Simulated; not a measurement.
Run report: C2Ta2, single-point calculation

C2Ta2, computed with RKS PBE0-D4/def2-TZVP.

The geometry comes from this level: PBE-D4/def2-TZVP.

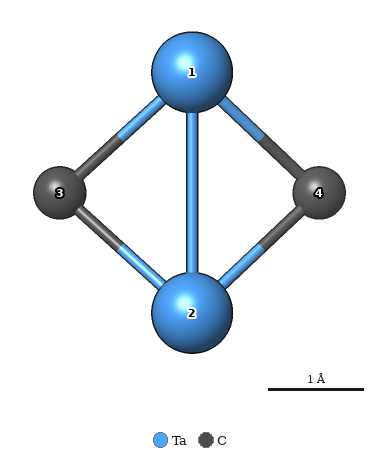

*The input geometry (ball-and-stick view, seen on its broad side; atoms are numbered from 1 in the order of the input). Sticks mark near contacts.*

Bond lengths as drawn: C–Ta 1.93 Å and Ta–Ta 2.53 Å.

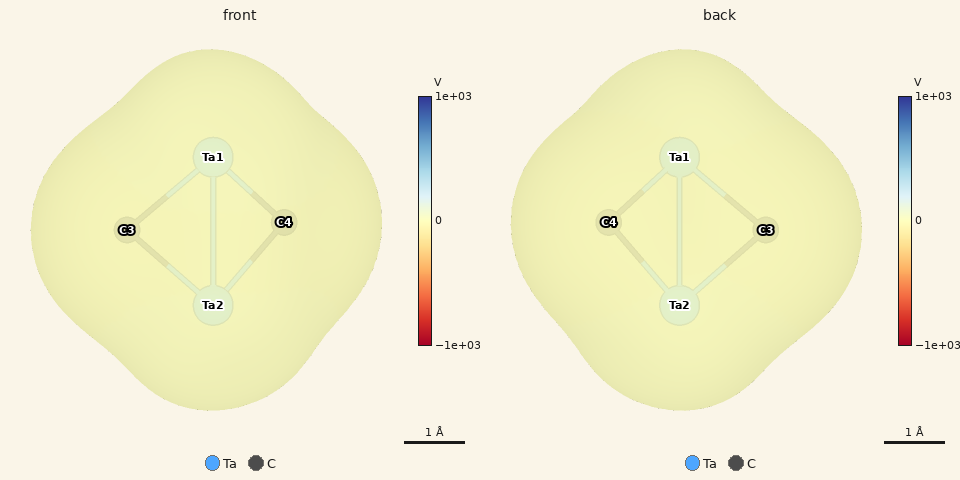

*The electrostatic potential painted on the density surface at 0.004 e/bohr³, seen at a tilt and from behind; red is negative and blue positive.*

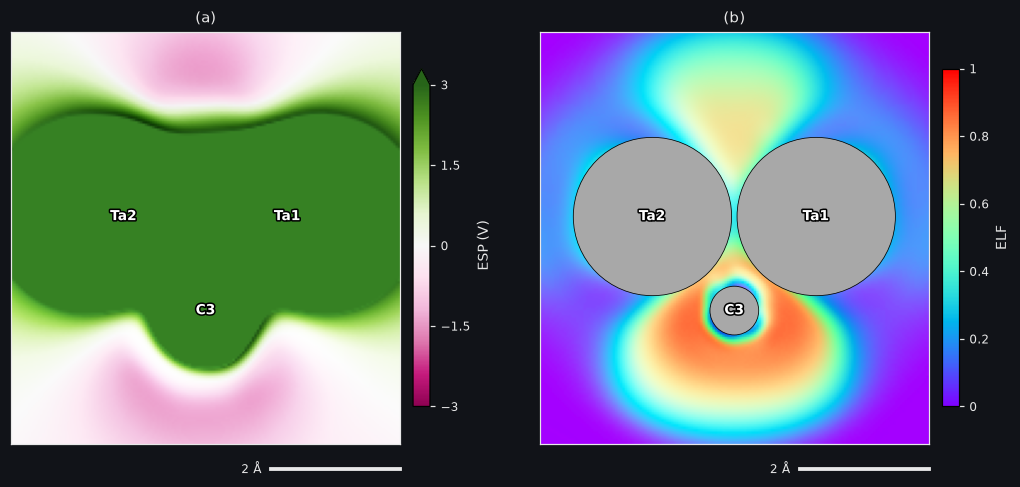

*(a) molecular electrostatic potential; (b) electron localisation function on the plane of atoms Ta1, C3 and Ta2. Grey discs, where drawn, cover atomic cores.*

C–Ta (1.93 Å): the ELF peaks at about 0.75 in the valence shell of C, 0.6 Å from its nucleus, and is about 0.45 at the midpoint. Ta–Ta (2.53 Å): the ELF is about 0.30 at the midpoint.

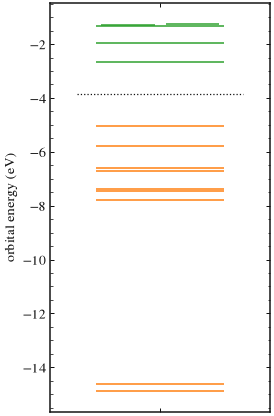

*Orbital energies near the frontier; the dotted line parts filled from empty levels, and levels within 0.02 eV of each other stand side by side.*

Highest filled −5.05 eV, lowest empty −2.68 eV, 2.37 eV apart.

The input that produced these results follows, with the program's output.

## Input file
```yaml
crystal:
  periodic: [false, false, false]
  atoms:
    - {symbol: Ta, position_ang: [0.838040, 0.834355, -0.515418]}
    - {symbol: Ta, position_ang: [-0.410940, -1.076859, 0.579324]}
    - {symbol: C, position_ang: [-0.057240, 0.718053, 1.188283]}
    - {symbol: C, position_ang: [-0.369860, -0.475549, -1.252189]}
basis:
  gaussian: {orbitals: def2-TZVP, initial_orbitals: start.molden}
hamiltonian: {xc: pbe0, dispersion: d4}
scf: {omitted_lower_state_checks: [starts]}
output: {orbitals: {seedname: orbitals}}
```

Run as:
```bash
dft run in.yaml --threads 4 --pin off --events-out ev --progress --plain --max-ram 3916MiB
```

## Log
```
Functional definition: PBE0
  name "PBE0"
  cite "Adamo & Barone, J. Chem. Phys. 110, 6158 (1999) doi:10.1063/1.478522"
  cite "Perdew, Burke & Ernzerhof, Phys. Rev. Lett. 77, 3865 (1996) doi:10.1103/PhysRevLett.77.3865"
  parent pbe
  parameter a = 0.25
  parameter kappa = 0.804
  parameter beta = 0.06672455060314922
  exchange = (1 - a)*pbe_x(kappa = kappa, mu = beta*pi^2/3) + a*exact_x
  correlation = pbe_c(beta = beta)
these checks for a lower state are left out or cut short: starts
1176 factors; their error is unknown
mean field evaluation 1: about -5167.0328 eV, gradient 8.6e1 eV
mean field evaluation 2: about -5168.5196 eV, gradient 1.6e0 eV
mean field evaluation 4: about -5168.5420 eV, gradient 1.5e-1 eV
mean field -5168.54204216 eV, -189.9404166856 hartree, gradient 6.1e-5 eV, S^2 0.000000; 0 other end points of the search recorded, 0 dependent functions left out
reference -5168.54206955 eV, -189.9404176923 hartree; 19, 19 occupied and 123, 123 virtual orbitals, 1176 factors
Total energy: -5168.67144808 eV, -189.9451722656 hartree
Checks for a lower state left out: starts
```

## Results in brief

| quantity | value |
| --- | --- |
| outcome | converged |
| total energy | −5168.6714 eV |
| mean-field energy | −5168.5421 eV |
| dispersion energy | −0.1294 eV |
| SCF solution under orbital rotations | stable |
| HOMO | −5.05 eV |
| LUMO | −2.68 eV |
| hardware | 4 threads of Arm Neoverse V2, 23 GiB of memory available, shared host |
| wall time | 1.5 s (CPU time 5.3 s) |
| peak memory | 0.27 GiB |
